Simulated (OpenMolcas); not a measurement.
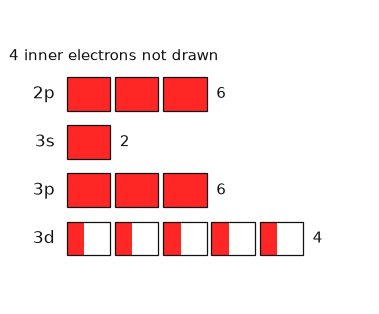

Figure 1. The outer shells of the leading configuration of the lowest level: a box for each of the 2l + 1 orbitals, shaded by the share of the shell that is filled, with the electron count at the right.

**Cr²⁺: multiconfigurational calculation (part 1 of 2)**

- system: Cr²⁺, among 6 point charges of −2 e at 1.6 Å, octahedron (Oh), whose field is part of the energies.
- method: state-averaged CASSCF, active space 4 electrons in the shell 3d, basis ANO-RCC-VDZP, DKH2 scalar Hamiltonian, spin-orbit coupling by RASSI with atomic mean-field integrals (OpenMolcas)

Results in brief:

```tsv
quantity	value
outcome	converged
energy of the lowest spin-free term	−1056.94141 hartree
energy of the lowest spin-orbit level	−1056.94161 hartree
largest spread among components of a term	0.0 cm⁻¹
hardware	1 thread of Arm Neoverse V2, 24 GiB of memory available, shared host
wall time	21 s
```

Remarks:

Without dynamic correlation the splittings between terms come out too large, often by 20 to 50 %. Limits: orbital doublet at a regular site, Jahn-Teller distortion not allowed for; point charges lack covalency, field too small at true ligand charges; small active space favours high spin, ground spin may be wrong.

Input:
```
&GATEWAY
Coord
1

Cr 0.0 0.0 0.0
Basis=ANO-RCC-VDZP
Group=XYZ
NoMove
AngMom=0.0 0.0 0.0
AMFI
XField
3 Angstrom 0
1.600000 0.000000 0.000000 -2.000000
0.000000 1.600000 0.000000 -2.000000
0.000000 0.000000 1.600000 -2.000000
&SEWARD
&RASSCF
FileOrb=start.orb
Symmetry=1
Spin=5
nActEl=4 0 0
Inactive=3 6
Ras2=5 0
CIRoot=5 5 1
SDav=5
CIMx=300
Iter=120 100
PrWF=0.3
OrbListing=Nothing
MaxOrb=0
SupSym
1
10 4 5 6 7 8 11 12 13 14 15
0
>>> COPY $Project.JobIph JOB001
&RASSCF
FileOrb=start.orb
Symmetry=1
Spin=3
nActEl=4 0 0
Inactive=3 6
Ras2=5 0
CIRoot=45 45 1
SDav=45
CIMx=300
Iter=120 100
PrWF=0.3
OrbListing=Nothing
MaxOrb=0
SupSym
1
10 4 5 6 7 8 11 12 13 14 15
0
>>> COPY $Project.JobIph JOB002
&RASSCF
FileOrb=start.orb
Symmetry=1
Spin=1
nActEl=4 0 0
Inactive=3 6
Ras2=5 0
CIRoot=50 50 1
SDav=50
CIMx=300
Iter=120 100
PrWF=0.3
OrbListing=Nothing
MaxOrb=0
SupSym
1
10 4 5 6 7 8 11 12 13 14 15
0
>>> COPY $Project.JobIph JOB003
&RASSI
NrOfJobIphs=3 5 45 50
1 2 3 4 5
1 2 3 4 5 6 7 8 9 10 11 12 13 14 15 16 17 18 19 20 21 22 23 24 25 26 27
28 29 30 31 32 33 34 35 36 37 38 39 40 41 42 43 44 45
1 2 3 4 5 6 7 8 9 10 11 12 13 14 15 16 17 18 19 20 21 22 23 24 25 26 27
28 29 30 31 32 33 34 35 36 37 38 39 40 41 42 43 44 45 46 47 48 49 50
IphNames
JOB001
JOB002
JOB003
EJob
SpinOrbit
DIPRint=1.0
SOCoupling=1000.0
Subsets=2
Property=9
'ANGMOM' 1 'ANGMOM' 2 'ANGMOM' 3 'MLTPL  1' 1 'MLTPL  1' 2 'MLTPL  1' 3
'AMFI' 1 'AMFI' 2 'AMFI' 3
SOProperty=3
'ANGMOM' 1 'ANGMOM' 2 'ANGMOM' 3
```

The file start.orb holds starting orbitals from an earlier step. A driver script formed the levels outside the program, from RASSI's spin-orbit matrix and the active-space energies, averaged over the components of each term or state.

Run as:
```bash
OMP_NUM_THREADS=1 MOLCAS_MEM=1689 MOLCAS_PROJECT=a pymolcas a.inp > a.log  # once for each step of the input, in one work folder
```

Output (extracts):
```
--- SEWARD ---
Basis set label: CR.ANO-RCC...5S4P2D1F.

      Electronic valence basis set:
      ------------------
      Associated Effective Charge  24.000000 au
      Associated Actual Charge     24.000000 au
      Nuclear Model: Point charge

      Shell  nPrim  nBasis  Cartesian Spherical Contaminant
         s      21       5        X
         p      15       4        X
         d      10       2                 X
         f       6       1                 X
                  Relativistic Douglas-Kroll-Hess integrals:
                    - DKH order of Hamiltonian: 2
                    - DKH order of Properties : 0
                  Atomic mean-field integrals
--- RASSCF ---
Wave function specifications:
      -----------------------------

      Number of closed shell electrons          18
      Number of electrons in active shells       4
      Max number of holes in RAS1 space          0
      Max nr of electrons in RAS3 space          0
      Number of inactive orbitals                9
      Number of active orbitals                  5
      Number of secondary orbitals              20
      Spin quantum number                      2.0
      State symmetry                             1
Orbital specifications:
      -----------------------

      Symmetry species                           1   2
                                                ag  au
      Frozen orbitals                            0   0
      Inactive orbitals                          3   6
      Active orbitals                            5   0
      RAS1 orbitals                              0   0
      RAS2 orbitals                              5   0
      RAS3 orbitals                              0   0
      Secondary orbitals                         7  13
      Deleted orbitals                           0   0
      Number of basis functions                 15  19
      Number of CSFs                             5
      Number of root(s) required                 5
      Iter CI   SX   CI       RASSCF       Energy    max ROT     max BLB   max BLB  Level Ln srch  Step   QN
          iter iter root      energy       change     param      element    value   shift minimum  type update
 Nr of preliminary CI iterations:   1
      Total energies have been shifted. Add                -1000.00 au
        1   1    7    0   -56.82953741    0.00E+00  -1.64E-01*   4  10 2 -1.74E-01*  0.00   0.00    SX    NO
        2   1    7    0   -56.87004922   -4.05E-02*  1.06E-01*   6  12 2  1.29E-01*  0.00   0.00    SX    NO
        3   1    7    0   -56.87453164   -4.48E-03* -7.19E-02    6  12 2 -1.21E-01*  0.00   0.00    SX    NO
        4   1    7    0   -56.87937361   -4.84E-03*  6.58E-02    6  12 2  1.03E-01*  0.00   0.00    SX    NO
        5   1    7    0   -56.88091317   -1.54E-03* -2.77E-02    6  12 2 -9.05E-02*  0.00   0.52    LS   YES
        6   1    6    0   -56.88950015   -8.59E-03* -4.39E-03    6  12 2 -8.67E-03*  0.00   1.13    QN   YES
        7   1    6    0   -56.88962647   -1.26E-04*  1.79E-04    5  11 2  6.32E-04*  0.00   0.96    QN   YES
        8   1    4    0   -56.88962675   -2.83E-07* -1.94E-05    3  10 1  4.41E-05   0.00   1.03    QN   YES
        9   1    3    0   -56.88962675   -1.85E-09  -2.37E-06    3  10 1  4.58E-06   0.00   1.12    QN   YES
      Convergence after  9 iterations
       10   1    3    0   -56.88962675   -2.89E-11  -2.37E-06    3  10 1  1.96E-07   0.00   1.12    QN   YES
      Natural orbitals and occupation numbers for root  1
      sym 1:   1.000000   1.000000   1.000000   1.000000   0.000000
      Natural orbitals and occupation numbers for root  2
      sym 1:   1.000000   1.000000  -0.000000   1.000000   1.000000
      Natural orbitals and occupation numbers for root  3
      sym 1:   0.000000   1.000000   1.000000   1.000000   1.000000
::    RASSCF root number  1 Total energy:  -1056.94141036
::    RASSCF root number  2 Total energy:  -1056.94141036
::    RASSCF root number  3 Total energy:  -1056.85510435
::    RASSCF root number  4 Total energy:  -1056.85510435
::    RASSCF root number  5 Total energy:  -1056.85510435
--- RASSCF ---
Wave function specifications:
      -----------------------------

      Number of closed shell electrons          18
      Number of electrons in active shells       4
      Max number of holes in RAS1 space          0
      Max nr of electrons in RAS3 space          0
      Number of inactive orbitals                9
      Number of active orbitals                  5
      Number of secondary orbitals              20
      Spin quantum number                      1.0
      State symmetry                             1
Orbital specifications:
      -----------------------

      Symmetry species                           1   2
                                                ag  au
      Frozen orbitals                            0   0
      Inactive orbitals                          3   6
      Active orbitals                            5   0
      RAS1 orbitals                              0   0
      RAS2 orbitals                              5   0
      RAS3 orbitals                              0   0
      Secondary orbitals                         7  13
      Deleted orbitals                           0   0
      Number of basis functions                 15  19
      Number of CSFs                            45
      Number of root(s) required                45
      Iter CI   SX   CI       RASSCF       Energy    max ROT     max BLB   max BLB  Level Ln srch  Step   QN
          iter iter root      energy       change     param      element    value   shift minimum  type update
 Nr of preliminary CI iterations:   1
      Total energies have been shifted. Add                -1000.00 au
        1   1    4    0   -56.75980883    0.00E+00   2.01E-02    6  13 1 -1.72E-02*  0.00   0.00    SX    NO
        2   1    7    0   -56.76060609   -7.97E-04*  1.54E-02    4  12 2 -2.66E-02*  0.00   0.00    SX    NO
        3   1    7    0   -56.76070936   -1.03E-04* -1.49E-02    4  12 2  2.04E-02*  0.00   0.00    SX    NO
        4   1    7    0   -56.76076664   -5.73E-05* -1.37E-02    4  12 2 -1.97E-02*  0.00   0.00    SX    NO
        5   1    7    0   -56.76082897   -6.23E-05*  6.39E-03    4  12 2  1.82E-02*  0.00   0.52    LS   YES
        6   1    6    0   -56.76117607   -3.47E-04* -1.67E-04    4  12 2  4.88E-04*  0.00   1.03    QN   YES
        7   1    4    0   -56.76117632   -2.43E-07*  2.57E-06    3   9 1  4.64E-06   0.00   1.01    QN   YES
        8   1    3    0   -56.76117632   -6.07E-11  -2.98E-07    3  10 1 -1.27E-06   0.00   1.13    QN   YES
      Convergence after  8 iterations
        9   1    3    0   -56.76117632   -1.82E-12  -2.98E-07    6  10 2 -1.03E-07   0.00   1.13    QN   YES
      Natural orbitals and occupation numbers for root  1
      sym 1:   1.000160   0.999823   0.014303   1.952272   0.033442
      Natural orbitals and occupation numbers for root  2
      sym 1:   0.991986   1.960171   0.029140   1.007656   0.011047
      Natural orbitals and occupation numbers for root  3
      sym 1:   1.960243   0.992044   0.029035   1.007597   0.011080
::    RASSCF root number  1 Total energy:  -1056.92688708
::    RASSCF root number  2 Total energy:  -1056.92688708
::    RASSCF root number  3 Total energy:  -1056.92688708
::    RASSCF root number  4 Total energy:  -1056.85879840
::    RASSCF root number  5 Total energy:  -1056.85879840
::    RASSCF root number  6 Total energy:  -1056.85879840
::    RASSCF root number  7 Total energy:  -1056.85686994
::    RASSCF root number  8 Total energy:  -1056.85686994
::    RASSCF root number  9 Total energy:  -1056.85470156
::    RASSCF root number 10 Total energy:  -1056.85470156
::    RASSCF root number 11 Total energy:  -1056.85470156
::    RASSCF root number 12 Total energy:  -1056.84424564
::    RASSCF root number 13 Total energy:  -1056.84154340
::    RASSCF root number 14 Total energy:  -1056.82291320
::    RASSCF root number 15 Total energy:  -1056.82291320
::    RASSCF root number 16 Total energy:  -1056.79524391
::    RASSCF root number 17 Total energy:  -1056.79524391
::    RASSCF root number 18 Total energy:  -1056.79524391
::    RASSCF root number 19 Total energy:  -1056.78390229
::    RASSCF root number 20 Total energy:  -1056.78390229
::    RASSCF root number 21 Total energy:  -1056.78390229
::    RASSCF root number 22 Total energy:  -1056.75930071
::    RASSCF root number 23 Total energy:  -1056.75930071
::    RASSCF root number 24 Total energy:  -1056.75930071
::    RASSCF root number 25 Total energy:  -1056.75569807
::    RASSCF root number 26 Total energy:  -1056.75569807
::    RASSCF root number 27 Total energy:  -1056.75569807
::    RASSCF root number 28 Total energy:  -1056.74948758
::    RASSCF root number 29 Total energy:  -1056.74948758
::    RASSCF root number 30 Total energy:  -1056.72758599
--- RASSCF ---
Wave function specifications:
      -----------------------------

      Number of closed shell electrons          18
      Number of electrons in active shells       4
      Max number of holes in RAS1 space          0
      Max nr of electrons in RAS3 space          0
      Number of inactive orbitals                9
      Number of active orbitals                  5
      Number of secondary orbitals              20
      Spin quantum number                      0.0
      State symmetry                             1
Orbital specifications:
      -----------------------

      Symmetry species                           1   2
                                                ag  au
      Frozen orbitals                            0   0
      Inactive orbitals                          3   6
      Active orbitals                            5   0
      RAS1 orbitals                              0   0
      RAS2 orbitals                              5   0
      RAS3 orbitals                              0   0
      Secondary orbitals                         7  13
      Deleted orbitals                           0   0
      Number of basis functions                 15  19
      Number of CSFs                            50
      Number of root(s) required                50
      Iter CI   SX   CI       RASSCF       Energy    max ROT     max BLB   max BLB  Level Ln srch  Step   QN
          iter iter root      energy       change     param      element    value   shift minimum  type update
 Nr of preliminary CI iterations:   1
      Total energies have been shifted. Add                -1000.00 au
        1   1    4    0   -56.69762690    0.00E+00  -1.11E-02    8  15 1 -9.80E-03*  0.00   0.00    SX    NO
        2   1    7    0   -56.69781857   -1.92E-04*  7.29E-03    4  12 2 -1.30E-02*  0.00   0.00    SX    NO
        3   1    7    0   -56.69783867   -2.01E-05* -7.16E-03    4  12 2  1.01E-02*  0.00   0.00    SX    NO
        4   1    7    0   -56.69785048   -1.18E-05*  6.70E-03    4  12 2 -9.97E-03*  0.00   0.00    SX    NO
        5   1    7    0   -56.69786266   -1.22E-05* -3.21E-03    4  12 2  9.35E-03*  0.00   0.51    LS   YES
        6   1    5    0   -56.69795824   -9.56E-05* -4.74E-05    4  12 2  1.16E-04*  0.00   1.01    QN   YES
        7   1    4    0   -56.69795826   -1.98E-08*  1.84E-06    3  10 1 -5.89E-06   0.00   1.01    QN   YES
        8   1    3    0   -56.69795826   -3.73E-11   2.48E-07    3  10 1 -1.28E-06   0.00   1.19    QN   YES
      Convergence after  8 iterations
        9   1    3    0   -56.69795826   -9.09E-13   2.48E-07    4   9 2  2.20E-08   0.00   1.19    QN   YES
      Natural orbitals and occupation numbers for root  1
      sym 1:   0.887737   1.900298   0.068681   1.124143   0.019140
      Natural orbitals and occupation numbers for root  2
      sym 1:   1.859236   1.280280   0.021357   0.779611   0.059515
      Natural orbitals and occupation numbers for root  3
      sym 1:   0.950085   1.051424   0.015174   1.916175   0.067142
::    RASSCF root number  1 Total energy:  -1056.88462891
::    RASSCF root number  2 Total energy:  -1056.88462891
::    RASSCF root number  3 Total energy:  -1056.88462891
::    RASSCF root number  4 Total energy:  -1056.87842095
::    RASSCF root number  5 Total energy:  -1056.87842095
::    RASSCF root number  6 Total energy:  -1056.84743474
::    RASSCF root number  7 Total energy:  -1056.81685010
::    RASSCF root number  8 Total energy:  -1056.81685010
::    RASSCF root number  9 Total energy:  -1056.81685010
::    RASSCF root number 10 Total energy:  -1056.81570715
::    RASSCF root number 11 Total energy:  -1056.80699338
::    RASSCF root number 12 Total energy:  -1056.80699338
::    RASSCF root number 13 Total energy:  -1056.80699338
::    RASSCF root number 14 Total energy:  -1056.79186476
::    RASSCF root number 15 Total energy:  -1056.79186476
::    RASSCF root number 16 Total energy:  -1056.73659952
::    RASSCF root number 17 Total energy:  -1056.73189593
::    RASSCF root number 18 Total energy:  -1056.73189593
::    RASSCF root number 19 Total energy:  -1056.73189593
::    RASSCF root number 20 Total energy:  -1056.72804504
::    RASSCF root number 21 Total energy:  -1056.72804504
::    RASSCF root number 22 Total energy:  -1056.72804504
::    RASSCF root number 23 Total energy:  -1056.72655165
::    RASSCF root number 24 Total energy:  -1056.72655165
::    RASSCF root number 25 Total energy:  -1056.72655165
::    RASSCF root number 26 Total energy:  -1056.71873566
::    RASSCF root number 27 Total energy:  -1056.71873566
::    RASSCF root number 28 Total energy:  -1056.71109017
::    RASSCF root number 29 Total energy:  -1056.67526759
::    RASSCF root number 30 Total energy:  -1056.67526759
```

(Continued in part 2.)
